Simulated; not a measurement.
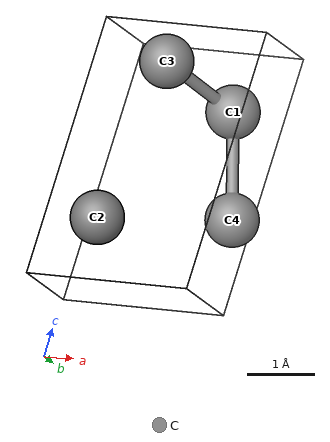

Fig. 1: The structure as given in the input (ball-and-stick view of the cell of the calculation, set on other vectors, seen at an oblique angle; atoms are numbered from 1 in the order of the input). An atom can appear more than once, as a periodic image. Near neighbours in the periodic cell (some may lie outside the picture): C has 4 C at 1.42 to 1.62 Å.

Geometry relaxation of C (part 1 of 2)

System: C (4 atoms in the cell).
Method: DFT r2SCAN, scalar-relativistic, plane waves, PAW, no spin polarisation.

The structure derives from an entry of the Crystallography Open Database. It belongs to a series of runs on one base structure; here: all atoms moved at random, sigma 0.05 A a component; relaxed back. Figures and captions count atoms from 1; the log counts them from 0 in places.

**The input**
```yaml
crystal:
  lattice:
    - [0.0, -1.7801417069, -1.7801417069]
    - [-1.7801417069, 0.0, -1.7801417069]
    - [1.7801417069, 1.7801417069, -3.5602834138]
  atoms:
    - { symbol: C, position: [0.7300856359, 0.7730646283, 0.749995805] }
    - { symbol: C, position: [0.236058025, 0.2469884551, 0.2569639418] }
    - { symbol: C, position: [0.3737538136, 0.392847398, 0.8861248185] }
    - { symbol: C, position: [0.9101025255, 0.8370995186, 0.3569154347] }
basis:
  ecutwfc: 500
kpoints:
  mp_grid: { grid: [12, 12, 10] }
hamiltonian:
  xc: r2scan
scf:
  occupations: { method: gaussian, width: 0.05 }
output:
  forces: true
  stress: true
  eigenvalues: true
relax:
  adjacent_minimum: "off"
  f_tol: 0.01
  max_steps: 80
  cell: { stress_tol: 0.1 }
```

Run on 2 threads of Oxide Virtual Turin-like (Zen 5), 32 GiB of memory available, shared host.

Launch command:
```bash
dft run input.yaml --threads 2 --pin off --max-ram 5120MiB --backend cpu --events-out ev --progress --plain --runs-dir out
```

**The program's output**
```
Engine: dft, x86_64-unknown-linux-gnu
Pseudopotentials: kind: paw
Pseudopotential: C, paw, valence charge 4, recommended cutoff 500 eV (meta_gga), C.paw
Functional definition: r2SCAN
  parameter k0 = 0.174
  parameter k1 = 0.065
  parameter a1 = 4.9479
  exchange = r2scan_x(k0 = k0, k1 = k1, a1 = a1)
  correlation = r2scan_c
Crystal: 4 atoms, lattice volume = 22.564 Å³
Basis set: ecut = 500 eV, 555 PW (Γ), exchange–correlation on 80×80×128 points (64 copies of the dense FFT grid, shifted against one another)
Bands: 12, of which v1, the nominal top of the filled ones, is band 8 counted from 1 (7 counted from 0)
Symmetry: 1 space group operations
Space group: P1 (ITA 1), of the structure as read, at distance tolerance 2.8e-5 Å
k-points: 724 of 1440 (time reversal used)
Non-local potential: C, projectors of the file, l = 0: 2, l = 1: 2, l = 2: 1
PAW form: soft (Blöchl's): semilocal exchange-correlation on the pseudo side does not see the compensation charge
PAW frozen core: C, regenerated for the run's functional (the file was generated under x = pbe(κ = 0.804, μ = 0.2195149727645171), c = pbe(β = 0.06672455060314922))
PAW one-centre angular grid: C, 302 points (default); XC on 239 of its mesh's 2573 points in the sphere
Initial density: superposition of atomic densities (neutral atoms: chi_scale 0, normalization atom), corrected by the library's trained network
Initial wavefunctions: pseudopotential atomic-orbital guess
Functional: x = r2scan, c = r2scan; τ floored in thin density (d = 2e-4 eV/Å³)
SCF iter   1: F=—  HF=-1005.476230 eV  |F-HF|=—  |Δ(HF+E_count)|=         —  Δρ=9.15e-3  dr2=6.39e-3  dr2_τ=7.84e-1  ethr=1.77e-3  ⟨swp⟩=5.8  Hψ=52111  notcnv=0
preconditioner: auto → none  [insulator: Δε(μ)=2.822 eV  Ē_g=17.949 eV  σ=0.050 eV  W_gap=1.00  n_scr=2 (ndim 8)  ℏωp=31.3 eV  f_vac=0.000  D(μ)=0.00/eV (n_scr^D=0)  ε∞_Penn≈4.0]
SCF iter   2: F=—  HF=-1005.586837 eV  |F-HF|=—  |Δ(HF+E_count)|=   1.11e-1  Δρ=5.71e-3  dr2=2.26e-3  dr2_τ=1.74e-4  ethr=3.99e-5  ⟨swp⟩=2.0  Hψ=23173  notcnv=0
SCF iter   3: F=—  HF=-1005.587150 eV  |F-HF|=—  |Δ(HF+E_count)|=   3.13e-4  Δρ=1.82e-3  dr2=8.08e-4  dr2_τ=8.89e-5  ethr=1.41e-5  ⟨swp⟩=2.3  Hψ=12804  notcnv=0
SCF iter   4: F=—  HF=-1005.586961 eV  |F-HF|=—  |Δ(HF+E_count)|=   1.89e-4  Δρ=4.92e-4  dr2=2.16e-5  dr2_τ=2.81e-6  ethr=5.05e-6  ⟨swp⟩=2.2  Hψ=12398  notcnv=0
SCF iter   5: F=—  HF=-1005.586962 eV  |F-HF|=—  |Δ(HF+E_count)|=   3.33e-7  Δρ=6.60e-5  dr2=6.85e-7  dr2_τ=9.02e-8  ethr=1.35e-7  ⟨swp⟩=2.4  Hψ=13093  notcnv=0
SCF iter   6: F=—  HF=-1005.586962 eV  |F-HF|=—  |Δ(HF+E_count)|=   1.08e-8  Δρ=3.79e-5  dr2=1.00e-7  dr2_τ=1.41e-8  ethr=6.25e-10  ⟨swp⟩=6.2  Hψ=44269  notcnv=0
SCF iter   7: F=-1005.586962 eV  HF=-1005.586962 eV  |F-HF|=2.91e-9  |Δ(HF+E_count)|=   4.54e-8  Δρ=7.86e-6  dr2=3.99e-9  dr2_τ=8.57e-10  ethr=6.25e-10  ⟨swp⟩=4.1  Hψ=27488  notcnv=0
SCF 1 converged in 7 iterations: F = -1005.586962 eV  dr2 = 3.99e-9
  greatest PAW one-centre occupation: 0.668 electrons in one spin orbital (limit 2), on the C atom at site 1 (counted from 0), in its partial waves of l = 0
relax step   1: F+E_penalty+E_count = -1005.58696171 eV  Δ(F+E_penalty+E_count) = +0.000e0 eV  max|allowed force component| = 5.980e0 eV/Å  Δτ_max = 0.0000 Å  P = +4.717 GPa  Ω = 22.564 Å³  (7 SCF iters, dr2 threshold 1.00e-7 eV, accepted)
Crystal: 4 atoms, lattice volume = 22.733 Å³
Basis set: ecut = 500 eV, 573 PW (Γ), exchange–correlation on 80×80×128 points (64 copies of the dense FFT grid, shifted against one another)
Initial density: handed on by an earlier stage of this run
Initial wavefunctions: those handed on with the density
iter 1 solved again at ethr=2.28e-4 eV; its pass at ethr=3.10e-3 eV (dr2=3.64e-2 eV) is discarded
SCF iter   1: F=—  HF=-1006.072780 eV  |F-HF|=—  |Δ(HF+E_count)|=         —  Δρ=1.90e-2  dr2=3.81e-2  dr2_τ=1.17e-1  ethr=2.28e-4  ⟨swp⟩=1.1  Hψ=78199  notcnv=0
preconditioner: auto → none  [insulator: Δε(μ)=3.826 eV  Ē_g=18.002 eV  σ=0.050 eV  W_gap=1.00  n_scr=2 (ndim 8)  ℏωp=31.2 eV  f_vac=0.000  D(μ)=0.00/eV (n_scr^D=0)  ε∞_Penn≈4.0]
SCF iter   2: F=—  HF=-1006.091401 eV  |F-HF|=—  |Δ(HF+E_count)|=   1.86e-2  Δρ=9.26e-3  dr2=7.57e-3  dr2_τ=6.04e-4  ethr=2.28e-4  ⟨swp⟩=2.5  Hψ=16265  notcnv=0
SCF iter   3: F=—  HF=-1006.093110 eV  |F-HF|=—  |Δ(HF+E_count)|=   1.71e-3  Δρ=3.76e-3  dr2=1.82e-3  dr2_τ=1.87e-4  ethr=4.73e-5  ⟨swp⟩=2.4  Hψ=16103  notcnv=0
SCF iter   4: F=—  HF=-1006.093248 eV  |F-HF|=—  |Δ(HF+E_count)|=   1.38e-4  Δρ=6.93e-4  dr2=5.47e-5  dr2_τ=5.35e-6  ethr=1.14e-5  ⟨swp⟩=2.2  Hψ=12637  notcnv=0
SCF iter   5: F=—  HF=-1006.093265 eV  |F-HF|=—  |Δ(HF+E_count)|=   1.70e-5  Δρ=2.40e-4  dr2=9.90e-6  dr2_τ=1.61e-6  ethr=3.42e-7  ⟨swp⟩=2.1  Hψ=14183  notcnv=0
SCF iter   6: F=-1006.093265 eV  HF=-1006.093265 eV  |F-HF|=1.26e-7  |Δ(HF+E_count)|=   2.53e-7  Δρ=4.61e-5  dr2=1.65e-7  dr2_τ=1.27e-8  ethr=2.50e-9  ⟨swp⟩=4.9  Hψ=51744  notcnv=0
SCF 2 converged in 6 iterations: F = -1006.093265 eV  dr2 = 1.65e-7
  greatest PAW one-centre occupation: 0.661 electrons in one spin orbital (limit 2), on the C atom at site 1 (counted from 0), in its partial waves of l = 0
relax step   2: F+E_penalty+E_count = -1006.09326509 eV  Δ(F+E_penalty+E_count) = -5.063e-1 eV  max|allowed force component| = 1.697e0 eV/Å  Δτ_max = 0.0900 Å  P = -1.418 GPa  Ω = 22.733 Å³  energy of the carried Pulay correction = -8.135e-5 eV  (6 SCF iters, dr2 threshold 4.00e-7 eV, accepted)
Crystal: 4 atoms, lattice volume = 21.376 Å³
Basis set: ecut = 500 eV, 551 PW (Γ), exchange–correlation on 80×80×128 points (64 copies of the dense FFT grid, shifted against one another)
iter 1 solved again at ethr=5.45e-4 eV; its pass at ethr=3.10e-3 eV (dr2=8.72e-2 eV) is discarded
SCF iter   1: F=—  HF=-1006.084229 eV  |F-HF|=—  |Δ(HF+E_count)|=         —  Δρ=2.44e-2  dr2=8.92e-2  dr2_τ=1.07e-1  ethr=5.45e-4  ⟨swp⟩=1.0  Hψ=79977  notcnv=0
preconditioner: auto → none  [insulator: Δε(μ)=4.386 eV  Ē_g=18.844 eV  σ=0.050 eV  W_gap=1.00  n_scr=2 (ndim 8)  ℏωp=32.1 eV  f_vac=0.000  D(μ)=0.00/eV (n_scr^D=0)  ε∞_Penn≈3.9]
SCF iter   2: F=—  HF=-1006.114933 eV  |F-HF|=—  |Δ(HF+E_count)|=   3.07e-2  Δρ=1.04e-2  dr2=1.51e-2  dr2_τ=8.97e-4  ethr=5.45e-4  ⟨swp⟩=2.6  Hψ=16087  notcnv=0
SCF iter   3: F=—  HF=-1006.114973 eV  |F-HF|=—  |Δ(HF+E_count)|=   3.97e-5  Δρ=4.15e-3  dr2=4.70e-3  dr2_τ=6.23e-4  ethr=9.42e-5  ⟨swp⟩=2.2  Hψ=16472  notcnv=0
SCF iter   4: F=—  HF=-1006.113919 eV  |F-HF|=—  |Δ(HF+E_count)|=   1.05e-3  Δρ=8.85e-4  dr2=5.55e-5  dr2_τ=3.63e-6  ethr=2.94e-5  ⟨swp⟩=2.1  Hψ=14185  notcnv=0
SCF iter   5: F=—  HF=-1006.113965 eV  |F-HF|=—  |Δ(HF+E_count)|=   4.62e-5  Δρ=1.38e-4  dr2=1.40e-6  dr2_τ=2.41e-7  ethr=3.47e-7  ⟨swp⟩=2.1  Hψ=14323  notcnv=0
SCF iter   6: F=-1006.113967 eV  HF=-1006.113967 eV  |F-HF|=1.64e-8  |Δ(HF+E_count)|=   1.40e-6  Δρ=2.01e-5  dr2=3.90e-8  dr2_τ=5.60e-9  ethr=2.50e-9  ⟨swp⟩=6.9  Hψ=45518  notcnv=0
SCF 3 converged in 6 iterations: F = -1006.113967 eV  dr2 = 3.90e-8
  greatest PAW one-centre occupation: 0.670 electrons in one spin orbital (limit 2), on the C atom at site 0 (counted from 0), in its partial waves of l = 0
relax step   3: F+E_penalty+E_count = -1006.11396691 eV  Δ(F+E_penalty+E_count) = -2.070e-2 eV  max|allowed force component| = 5.382e-1 eV/Å  Δτ_max = 0.0418 Å  P = +27.051 GPa  Ω = 21.376 Å³  energy of the carried Pulay correction = +5.903e-4 eV  (6 SCF iters, dr2 threshold 4.00e-7 eV, accepted)
Crystal: 4 atoms, lattice volume = 22.636 Å³
iter 1 solved again at ethr=2.84e-4 eV; its pass at ethr=3.10e-3 eV (dr2=4.54e-2 eV) is discarded
SCF iter   1: F=—  HF=-1006.197076 eV  |F-HF|=—  |Δ(HF+E_count)|=         —  Δρ=1.52e-2  dr2=4.49e-2  dr2_τ=4.85e-2  ethr=2.84e-4  ⟨swp⟩=1.0  Hψ=72025  notcnv=0
preconditioner: auto → none  [insulator: Δε(μ)=4.351 eV  Ē_g=18.104 eV  σ=0.050 eV  W_gap=1.00  n_scr=2 (ndim 8)  ℏωp=31.2 eV  f_vac=0.000  D(μ)=0.00/eV (n_scr^D=0)  ε∞_Penn≈4.0]
SCF iter   2: F=—  HF=-1006.223686 eV  |F-HF|=—  |Δ(HF+E_count)|=   2.66e-2  Δρ=6.45e-3  dr2=8.16e-3  dr2_τ=3.24e-4  ethr=2.81e-4  ⟨swp⟩=3.1  Hψ=16482  notcnv=0
SCF iter   3: F=—  HF=-1006.223213 eV  |F-HF|=—  |Δ(HF+E_count)|=   4.73e-4  Δρ=2.38e-3  dr2=2.29e-3  dr2_τ=2.12e-4  ethr=5.10e-5  ⟨swp⟩=2.6  Hψ=16849  notcnv=0
SCF iter   4: F=—  HF=-1006.222559 eV  |F-HF|=—  |Δ(HF+E_count)|=   6.53e-4  Δρ=4.46e-4  dr2=1.60e-5  dr2_τ=1.70e-6  ethr=1.43e-5  ⟨swp⟩=2.1  Hψ=12393  notcnv=0
SCF iter   5: F=—  HF=-1006.222570 eV  |F-HF|=—  |Δ(HF+E_count)|=   1.09e-5  Δρ=1.14e-4  dr2=1.81e-6  dr2_τ=2.90e-7  ethr=9.98e-8  ⟨swp⟩=2.0  Hψ=14375  notcnv=0
SCF iter   6: F=-1006.222571 eV  HF=-1006.222571 eV  |F-HF|=2.85e-8  |Δ(HF+E_count)|=   5.96e-7  Δρ=2.54e-5  dr2=8.42e-8  dr2_τ=1.41e-8  ethr=2.50e-9  ⟨swp⟩=6.9  Hψ=45032  notcnv=0
SCF 4 converged in 6 iterations: F = -1006.222571 eV  dr2 = 8.42e-8
  greatest PAW one-centre occupation: 0.658 electrons in one spin orbital (limit 2), on the C atom at site 3 (counted from 0), in its partial waves of l = 0
relax step   4: F+E_penalty+E_count = -1006.22257099 eV  Δ(F+E_penalty+E_count) = -1.086e-1 eV  max|allowed force component| = 3.498e-2 eV/Å  Δτ_max = 0.0089 Å  P = -1.414 GPa  Ω = 22.636 Å³  energy of the carried Pulay correction = -3.461e-5 eV  (6 SCF iters, dr2 threshold 4.00e-7 eV, accepted)
Crystal: 4 atoms, lattice volume = 22.563 Å³
iter 1 solved again at ethr=8.64e-7 eV; its pass at ethr=3.10e-3 eV (dr2=1.38e-4 eV) is discarded
SCF iter   1: F=—  HF=-1006.222977 eV  |F-HF|=—  |Δ(HF+E_count)|=         —  Δρ=8.41e-4  dr2=1.26e-4  dr2_τ=1.55e-4  ethr=8.64e-7  ⟨swp⟩=2.5  Hψ=64368  notcnv=0
preconditioner: auto → none  [insulator: Δε(μ)=4.399 eV  Ē_g=18.177 eV  σ=0.050 eV  W_gap=1.00  n_scr=2 (ndim 8)  ℏωp=31.3 eV  f_vac=0.000  D(μ)=0.00/eV (n_scr^D=0)  ε∞_Penn≈4.0]
SCF iter   2: F=—  HF=-1006.223066 eV  |F-HF|=—  |Δ(HF+E_count)|=   8.86e-5  Δρ=3.65e-4  dr2=2.31e-5  dr2_τ=7.70e-7  ethr=7.86e-7  ⟨swp⟩=2.0  Hψ=13730  notcnv=0
SCF iter   3: F=-1006.223063 eV  HF=-1006.223063 eV  |F-HF|=9.07e-8  |Δ(HF+E_count)|=   2.43e-6  Δρ=3.31e-5  dr2=1.91e-7  dr2_τ=1.98e-8  ethr=2.50e-9  ⟨swp⟩=4.6  Hψ=49462  notcnv=0
SCF 5 converged in 3 iterations: F = -1006.223063 eV  dr2 = 1.91e-7
  greatest PAW one-centre occupation: 0.659 electrons in one spin orbital (limit 2), on the C atom at site 1 (counted from 0), in its partial waves of l = 0
relax step   5: F+E_penalty+E_count = -1006.22306311 eV  Δ(F+E_penalty+E_count) = -4.921e-4 eV  max|allowed force component| = 9.165e-4 eV/Å  Δτ_max = 0.0011 Å  P = +0.042 GPa  Ω = 22.563 Å³  energy of the carried Pulay correction = +8.296e-7 eV  (3 SCF iters, dr2 threshold 4.00e-7 eV, accepted)
Initial wavefunctions: pseudopotential atomic-orbital guess (no wavefunctions were taken with the density)
iter 1 solved again at ethr=1.21e-8 eV; its pass at ethr=3.10e-3 eV (dr2=1.93e-6 eV) is discarded
SCF iter   1: F=—  HF=-1006.223063 eV  |F-HF|=—  |Δ(HF+E_count)|=         —  Δρ=3.33e-5  dr2=1.93e-7  dr2_τ=1.99e-8  ethr=1.21e-8  ⟨swp⟩=3.9  Hψ=79316  notcnv=0
preconditioner: auto → none  [insulator: Δε(μ)=4.397 eV  Ē_g=18.176 eV  σ=0.050 eV  W_gap=1.00  n_scr=2 (ndim 8)  ℏωp=31.3 eV  f_vac=0.000  D(μ)=0.00/eV (n_scr^D=0)  ε∞_Penn≈4.0]
SCF iter   2: F=—  HF=-1006.223063 eV  |F-HF|=—  |Δ(HF+E_count)|=   1.31e-8  Δρ=1.49e-5  dr2=3.28e-8  dr2_τ=5.57e-9  ethr=1.21e-9  ⟨swp⟩=2.2  Hψ=13162  notcnv=0
SCF iter   3: F=—  HF=-1006.223063 eV  |F-HF|=—  |Δ(HF+E_count)|=   1.61e-9  Δρ=7.53e-6  dr2=4.90e-9  dr2_τ=5.73e-10  ethr=2.05e-10  ⟨swp⟩=2.1  Hψ=12468  notcnv=0
SCF iter   4: F=—  HF=-1006.223063 eV  |F-HF|=—  |Δ(HF+E_count)|=   1.84e-9  Δρ=3.24e-6  dr2=9.83e-10  dr2_τ=6.23e-11  ethr=3.06e-11  ⟨swp⟩=2.4  Hψ=14401  notcnv=0
SCF iter   5: F=-1006.223063 eV  HF=-1006.223063 eV  |F-HF|=4.38e-11  |Δ(HF+E_count)|=  3.05e-10  Δρ=8.80e-7  dr2=5.10e-11  dr2_τ=4.77e-12  ethr=1.00e-12  ⟨swp⟩=3.3  Hψ=35305  notcnv=0
SCF 6 converged in 5 iterations: F = -1006.223063 eV  dr2 = 5.10e-11
  greatest PAW one-centre occupation: 0.659 electrons in one spin orbital (limit 2), on the C atom at site 3 (counted from 0), in its partial waves of l = 0
relax step   6: F+E_penalty+E_count = -1006.22306262 eV  Δ(F+E_penalty+E_count) = +4.909e-7 eV  max|allowed force component| = 7.688e-4 eV/Å  Δτ_max = 0.0000 Å  P = +0.039 GPa  Ω = 22.563 Å³  stress off target by 4.90e-2 GPa  SCF on the basis re-selected at this cell (its energy is not comparable with the rows above)  (5 SCF iters)
```

The r2SCAN cell relaxation behind this (4 atoms in its input) took 83 s (wall time) on 2 threads of virtual AMD Turin (Zen 5). The machine was shared, and the program was a development build.
